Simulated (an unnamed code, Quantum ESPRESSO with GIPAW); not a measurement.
**Solid-state NMR of Rb2Te by GIPAW**

Aim: the magnetic shielding of every site in Rb2Te.

Program: Quantum ESPRESSO with GIPAW 8.0dev (patched build). Level of theory: DFT, PBE, plane-wave PAW (pslibrary 1.0.0 recipes), scalar-relativistic, GIPAW; a patched development version of the program. Results are calculated unless marked as measured.

### 1. Set-up

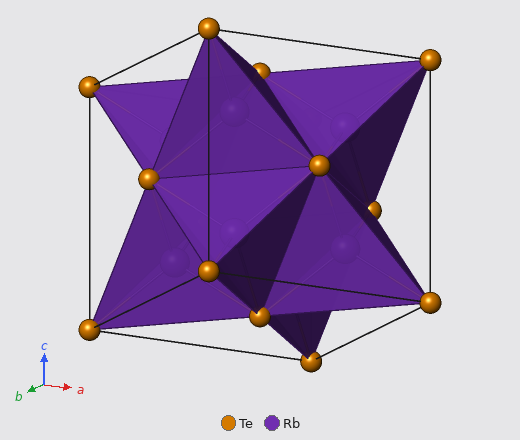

Start, viewed from a free direction; tellurium orange, rubidium purple. This picture shows the conventional cell, with its axes. Some periodic images of atoms are drawn too.

The cell is a computed entry of the Materials Project; it need not be the form that is stable at ambient conditions.

### 2. Self-consistent run

First the ground state. The response equations take the occupied wavefunctions as exact, so conv_thr is set much tighter than for an energy. No empty states are asked for: the response is solved without them. The mesh has a spacing of 0.26 Å⁻¹ at most. The PAW files were made with ld1.x from the pslibrary 1.0.0 recipes, with GIPAW reconstruction switched on.

File scf.in:

```
&control
  calculation = 'scf'
  prefix = 'x'
  outdir = './tmp/'
  pseudo_dir = './'
/
&system
  ibrav = 0
  nat = 3
  ntyp = 2
  ecutwfc = 55
  ecutrho = 330
  nbnd = 12
/
&electrons
  conv_thr = 1.0d-10
  mixing_beta = 0.7
  electron_maxstep = 100
/
ATOMIC_SPECIES
  Te 127.600 Te.pbe-n-kjpaw_psl.1.0.0-gipaw.UPF
  Rb 85.468 Rb.pbe-spn-kjpaw_psl.1.0.0-gipaw.UPF
CELL_PARAMETERS angstrom
  0.00000000 4.28110443 4.28110443
  4.28110443 0.00000000 4.28110443
  4.28110443 4.28110443 0.00000000
ATOMIC_POSITIONS crystal
  Te 0.00000000 0.00000000 0.00000000
  Rb 0.75000000 0.75000000 0.75000000
  Rb 0.25000000 0.25000000 0.25000000
K_POINTS automatic
  5 5 5 0 0 0
```

Started as:

```bash
$ mpirun -np 2 pw.x -nk 2 -in scf.in > scf.out
```

What it wrote:

```text
[...]
as large as its charge; the limit is 4.5
     Functions over the limit replaced by smooth ones with the moment of the charge, as mend_augmentation asks: 2
     This moves results (see INPUT_PW). Waves and levels in the save fit builds from 8.0dev_s219 on
     using ibrav=0 with symmetry is DISCOURAGED, use correct ibrav instead

     bravais-lattice index     =            0
     lattice parameter (alat)  =      11.4412  a.u.
     unit-cell volume          =    1058.9954 (a.u.)^3
     number of atoms/cell      =            3
     number of atomic types    =            2
     number of electrons       =        24.00
     number of Kohn-Sham states=           12
     kinetic-energy cutoff     =      55.0000  Ry
     charge density cutoff     =     330.0000  Ry
     scf convergence threshold =      1.0E-10
     mixing beta               =       0.7000
     number of iterations used =            8  plain     mixing
     Exchange-correlation= SLA-PW-PBX-PBC
                           (   1   4   3   4   0   0   0)
[...]
Te                6.00   127.60000     Te( 1.00)
     Rb                9.00    85.46800     Rb( 1.00)

     48 Sym. Ops., with inversion, found
[...]
number of k points=    10
[...]
Dense  grid:   107299 G-vectors     FFT dimensions: (  72,  72,  72)

     Smooth grid:    58119 G-vectors     FFT dimensions: (  54,  54,  54)

     Initial potential from superposition of free atoms

     starting charge      23.9541, renormalised to      24.0000
     Starting wfcs are   20 randomized atomic wfcs

     Self-consistent Calculation

     iteration #  1     ecut=    55.00 Ry     beta= 0.70
     Davidson diagonalization with overlap
     ethr =  1.00E-02,  avg # of iterations =  1.1

     Threshold (ethr) on eigenvalues was too large:
     Diagonalizing with lowered threshold

     Davidson diagonalization with overlap
     ethr =  9.29E-04,  avg # of iterations =  1.7

     total energy              =    -842.57130795 Ry
     estimated scf accuracy    <       0.20730066 Ry

     iteration #  2     ecut=    55.00 Ry     beta= 0.70
     Davidson diagonalization with overlap
     ethr =  8.64E-04,  avg # of iterations =  3.8

     total energy              =    -842.63733547 Ry
     estimated scf accuracy    <       0.08636858 Ry

     iteration #  3     ecut=    55.00 Ry     beta= 0.70
[...]
total energy              =    -842.65194788 Ry
     estimated scf accuracy    <       0.00189621 Ry

[...]
total energy              =    -842.65391340 Ry
[...]
iteration # 12     ecut=    55.00 Ry     beta= 0.70
     Davidson diagonalization with overlap
     ethr =  8.91E-12,  avg # of iterations =  4.0

     total energy              =    -842.65391340 Ry
     estimated scf accuracy    <          1.1E-09 Ry

     iteration # 13     ecut=    55.00 Ry     beta= 0.70
     Davidson diagonalization with overlap
     ethr =  4.69E-12,  avg # of iterations =  2.8

     End of self-consistent calculation
     [one-electron energies left out]

!    total energy              =    -842.65391340 Ry
     total all-electron energy =    -25514.332661 Ry
     estimated scf accuracy    <          2.5E-12 Ry

     The total energy is the sum of the following terms:
     one-electron contribution =     -37.30457526 Ry
     hartree contribution      =      26.52303141 Ry
     xc contribution           =     -55.30770841 Ry
     ewald contribution        =     -77.72186215 Ry
     one-center paw contrib.   =    -698.84279899 Ry

     convergence has been achieved in  13 iterations
[...]
JOB DONE.
```

It took 80 s on 2 MPI ranks of Arm Neoverse N1, shared host; peak memory 0.55 GiB.

It converged in 13 cycles to an estimated accuracy of 2e-12 Ry, on 10 irreducible k-points.

### 3. Magnetic response

A uniform field breaks periodicity, so gipaw.x applies it as a wave of small q and takes the limit. It solves for the first-order states, builds the induced current and gets the field at each nucleus by Biot–Savart; the PAW spheres add what the smooth waves miss near the nuclei. pawproj makes the reconstruction use the PAW data sets' own projectors.

File nmr.in:

```
&inputgipaw
  job = 'nmr'
  prefix = 'x'
  tmp_dir = './tmp/'
  restart_mode = 'from_scratch'
  verbosity = 'low'
  q_gipaw = 0.01
  spline_ps = .true.
  conv_threshold = 1.0d-14
  use_nmr_macroscopic_shape = .false.
  pawproj(1) = .true.
  pawproj(2) = .true.
/
```

Started as:

```bash
$ mpirun -np 2 gipaw.x -in nmr.in > nmr.out
```

What it wrote:

```text
[banner, memory and clock lines left out]
[a note of our patched build left out]

     Parallelizing q-star over 1 images

     IMPORTANT: XC functional enforced from input :
     Exchange-correlation= PBE
                           (   1   4   3   4   0   0   0)
     Any further DFT definition will be discarded
     Please, verify this is what you really want

     In Te.pbe-n-kjpaw_psl.1.0.0-gipaw.UPF the largest augmentation function (projectors 2 and 3, L = 1) is 8.0 times
     as large as its charge; the limit is 4.5
     Functions over the limit replaced by smooth ones with the moment of the charge, as in the saved run: 2
[...]
projs nearly linearly dependent: l=0  n1,n2= 1, 2  s=  0.99581283
[...]
alpha_pv=     52.9250 eV

     spline_ps is .false., expect some extrapolation errors

     q-space interpolation up to    66.00 Rydberg

     GIPAW job: nmr
     NMR macroscopic correction: no
[...]
Computing the magnetic susceptibility     isolve=0    ethr=  0.1000E-13
     Starting from scratch
     k-point #    1 of    10      pool #  1    cpu time:       4.1
[...]
End of magnetic susceptibility calculation

     f-sum rule (1st term):
           -27.0987          0.0000         -0.0000
             0.0000        -27.0987         -0.0000
             0.0000         -0.0000        -27.0987

     f-sum rule (2nd term):
            -0.2308         -0.0000          0.0000
            -0.0000         -0.2308          0.0000
            -0.0000          0.0000         -0.2308

     f-sum rule (should be   -27.3276):
           -27.3296          0.0000         -0.0000
             0.0000        -27.3296         -0.0000
             0.0000         -0.0000        -27.3296

[... susceptibilities left out ...]
     Contributions to the NMR chemical shifts: -------------------------------

     Macroscopic shape contribution in ppm:                    0.00
             0.0000          0.0000          0.0000
             0.0000          0.0000          0.0000
             0.0000          0.0000          0.0000

     Core contribution in ppm:

     Atom  1  Te  pos: (  0.000000  0.000000  0.000000)  core sigma:        5554.20
     Atom  2  Rb  pos: (  1.060660  1.060660  1.060660)  core sigma:        3328.08
     Atom  3  Rb  pos: (  0.353553  0.353553  0.353553)  core sigma:        3328.08

     Bare contribution in ppm:

     Atom  1  Te  pos: (  0.000000  0.000000  0.000000)  bare sigma:          45.58
[...]
Atom  2  Rb  pos: (  1.060660  1.060660  1.060660)  bare sigma:          96.40
[...]
Atom  3  Rb  pos: (  0.353553  0.353553  0.353553)  bare sigma:          96.40
[...]
Diamagnetic contribution in ppm:

     Atom  1  Te  pos: (  0.000000  0.000000  0.000000)  dia sigma:         -10.94
[...]
Atom  2  Rb  pos: (  1.060660  1.060660  1.060660)  dia sigma:         -16.02
[...]
Atom  3  Rb  pos: (  0.353553  0.353553  0.353553)  dia sigma:         -16.02
[...]
Paramagnetic contribution in ppm:

     Atom  1  Te  pos: (  0.000000  0.000000  0.000000)  para sigma:       -2484.19
[...]
Atom  2  Rb  pos: (  1.060660  1.060660  1.060660)  para sigma:       -1336.13
[...]
Atom  3  Rb  pos: (  0.353553  0.353553  0.353553)  para sigma:       -1336.13
[...]
Paramagnetic US occ-occ contribution in ppm:

     Atom  1  Te  pos: (  0.000000  0.000000  0.000000)  para_oo sigma:          -1.25
[...]
Atom  2  Rb  pos: (  1.060660  1.060660  1.060660)  para_oo sigma:          -1.89
[...]
Atom  3  Rb  pos: (  0.353553  0.353553  0.353553)  para_oo sigma:          -1.89
[...]
Paramagnetic US L_R Q_R contribution in ppm:

     Atom  1  Te  pos: (  0.000000  0.000000  0.000000)  para_lq sigma:         846.36
[...]
Atom  2  Rb  pos: (  1.060660  1.060660  1.060660)  para_lq sigma:         737.30
[...]
Atom  3  Rb  pos: (  0.353553  0.353553  0.353553)  para_lq sigma:         737.30
[...]
Total NMR chemical shifts in ppm: ---------------------------------------
     (adopting the Simpson convention for anisotropy and asymmetry)-----------

     Atom  1  Te  pos: (  0.000000  0.000000  0.000000)  Total sigma:        3949.75
          3949.7538         -0.0000         -0.0000
            -0.0000       3949.7538         -0.0000
            -0.0000         -0.0000       3949.7538

     Te      1    anisotropy:     -0.00    eta:    0.0000
[...]
Atom  2  Rb  pos: (  1.060660  1.060660  1.060660)  Total sigma:        2807.74
          2807.7394          0.0000         -0.0000
             0.0000       2807.7394          0.0000
            -0.0000         -0.0000       2807.7394

     Rb      2    anisotropy:     -0.00    eta:    0.0000
[...]
Atom  3  Rb  pos: (  0.353553  0.353553  0.353553)  Total sigma:        2807.74
[... its tensor is left out ...]
```

Run time: 9.1 min. Hardware: 2 MPI ranks; peak memory 0.44 GiB; 18 min of CPU time.

The f-sum rule is met to 0.0020 of 27.3 (0.007 %). Converged shieldings require that this miss be small, but a small miss does not prove them. This build smooths some augmentation functions of the files as it reads them, which, it says, moves results; by how much was not measured here.

From the symmetric part of each tensor, with principal values σ11 ≤ σ22 ≤ σ33: σ_iso is their mean, the span is σ33 − σ11 and the skew 3(σ_iso − σ22)/span. (gipaw.x prints an anisotropy in another convention.)

```csv
site,atom no.,atoms in cell,σ_iso (ppm),span (ppm),skew
Te,1,1,3950,0,-
Rb,2,2,2808,0,-
```

The macroscopic shape term is switched off. For a spherical sample the valence susceptibility of this run would add about 7 ppm to every site, a rough estimate, since the susceptibility converges slowly and lacks part of the PAW terms. Differences within the crystal don't depend on it, but shieldings of different compounds can't be compared to better than a few ppm without it.

Te and Rb sit on cubic site symmetry, where the tensor must be isotropic.

The quadrupolar nuclei (87Rb) sit on sites where the field gradient vanishes by symmetry, so they have no quadrupolar coupling.

### 4. Sites, surroundings and shifts

Covalently bonded atoms count as neighbours within 1.18 times the sum of their radii. Otherwise a cation's neighbours lie within 1.2 times its shortest bond (1.3 for large cations, each anion's radius taken off where they differ), and an anion's are the cations that count it.

```csv
site,atom no.,atoms in cell,surroundings,bonds (Å),σ_iso (ppm)
Te,1,1,bound to Rb8,3.708,3950
Rb,2,2,RbTe4,3.708,2808
```

### 5. Other settings and structures

Each row names what was changed: another cutoff tests the basis.

Changes of σ_iso (ppm) against the run above (PBE, cutoffs 55 and 330 Ry, mesh 5×5×5, 21 min). Times are CPU times of pw.x and gipaw.x together, on 2 MPI ranks of Arm Neoverse N1, shared host; on a shared host they are rough.

```
                                      run  CPU time  f-sum miss    Te    Rb
cutoffs 35 and 260 Ry (coarse on purpose)    10 min      0.0027  +0.6  -2.6
                    cutoffs 70 and 420 Ry    21 min      0.0017  -0.1  -0.4
```

The largest move is -2.6 ppm, on Rb, from cutoffs 35 and 260 Ry.

### 6. A run with a fault

For contrast, the same job on a spoilt input.

scf.in: that of step 2 with these lines changed.

```diff
@@ -17,3 +17,3 @@
   mixing_beta = 0.7
-  electron_maxstep = 100
+  electron_maxstep = 5
 /
```

Started as:

```bash
$ mpirun -np 2 pw.x -nk 2 -in scf.in > scf.out
```

What it wrote:

```text
[banner, memory and clock lines left out]
[...]
as large as its charge; the limit is 4.5
     Functions over the limit replaced by smooth ones with the moment of the charge, as mend_augmentation asks: 2
     This moves results (see INPUT_PW). Waves and levels in the save fit builds from 8.0dev_s219 on
     using ibrav=0 with symmetry is DISCOURAGED, use correct ibrav instead

     bravais-lattice index     =            0
     lattice parameter (alat)  =      11.4412  a.u.
     unit-cell volume          =    1058.9954 (a.u.)^3
     number of atoms/cell      =            3
     number of atomic types    =            2
     number of electrons       =        24.00
     number of Kohn-Sham states=           12
     kinetic-energy cutoff     =      55.0000  Ry
     charge density cutoff     =     330.0000  Ry
     scf convergence threshold =      1.0E-10
     mixing beta               =       0.7000
     number of iterations used =            8  plain     mixing
     Exchange-correlation= SLA-PW-PBX-PBC
[...]
total energy              =    -842.57130795 Ry
     estimated scf accuracy    <       0.20730066 Ry

     iteration #  2     ecut=    55.00 Ry     beta= 0.70
     Davidson diagonalization with overlap
     ethr =  8.64E-04,  avg # of iterations =  3.8

     total energy              =    -842.63733547 Ry
     estimated scf accuracy    <       0.08636858 Ry

     iteration #  3     ecut=    55.00 Ry     beta= 0.70
     Davidson diagonalization with overlap
     ethr =  3.60E-04,  avg # of iterations =  2.5

     total energy              =    -842.65194788 Ry
     estimated scf accuracy    <       0.00189621 Ry

     iteration #  4     ecut=    55.00 Ry     beta= 0.70
     Davidson diagonalization with overlap
     ethr =  7.90E-06,  avg # of iterations =  4.9

     total energy              =    -842.65340739 Ry
     estimated scf accuracy    <       0.00304716 Ry

     iteration #  5     ecut=    55.00 Ry     beta= 0.70
     Davidson diagonalization with overlap
     ethr =  7.90E-06,  avg # of iterations =  2.5

     total energy              =    -842.65380321 Ry
     estimated scf accuracy    <       0.00009859 Ry

     End of self-consistent calculation

     convergence NOT achieved after   5 iterations: stopping

     XML data file, charge density
```

The job ended after 31 s (2 MPI ranks; peak memory 0.53 GiB).

The SCF did not converge, so no response was computed. The fault: too few SCF iterations. 

### 7. Results

```json
{
  "125Te shielding without shape term": "3950 ppm",
  "87Rb shielding without shape term": "2808 ppm"
}
```

125Te has one site (bound to Rb8), with isotropic shielding 3950 ppm (shape term left out). A shift needs a reference, δ = σ_ref − σ, fixed on measured compounds; for 125Te of this kind at this level too few were at hand, or they scattered too widely about a line, so none is given. Going to cutoffs 70 and 420 Ry changes no isotropic shielding by more than 0.36 ppm, so the main run is converged in that respect. A finer mesh was not carried through on these files. The cheaper run with cutoffs 35 and 260 Ry takes about 50 % of the time and is off by 0.55 ppm on Te, and by 2.7 ppm at most. Spin-orbit coupling is missing, which matters for Te. The scalar-relativistic files are used with non-relativistic response operators, which weighs most on the heavy atoms' own shieldings. This build of gipaw.x prints that it is not audited and that its numbers are no references by themselves. It also reports spline_ps as false although the input sets it; why was not traced. 1 further run of this session failed or came with warnings and is not shown (1 cut off at the time limit).

[Banner, clock, file and message-heading lines were taken out of the pw.x and gipaw.x logs.]

[Logs are printed without paths, hosts, clocks, repeated set-up lines and the standing remarks that a program may print on its own settings, such as how far it seeks lower states.]

[Hosts, paths, dates, database ids (printed as entryN), source tags and the programs' standing remarks are cut or masked in the printed files.]

[Where no reference line passes its bar on scatter, no shift is given, so a measured shift of this compound may stand uncompared.]
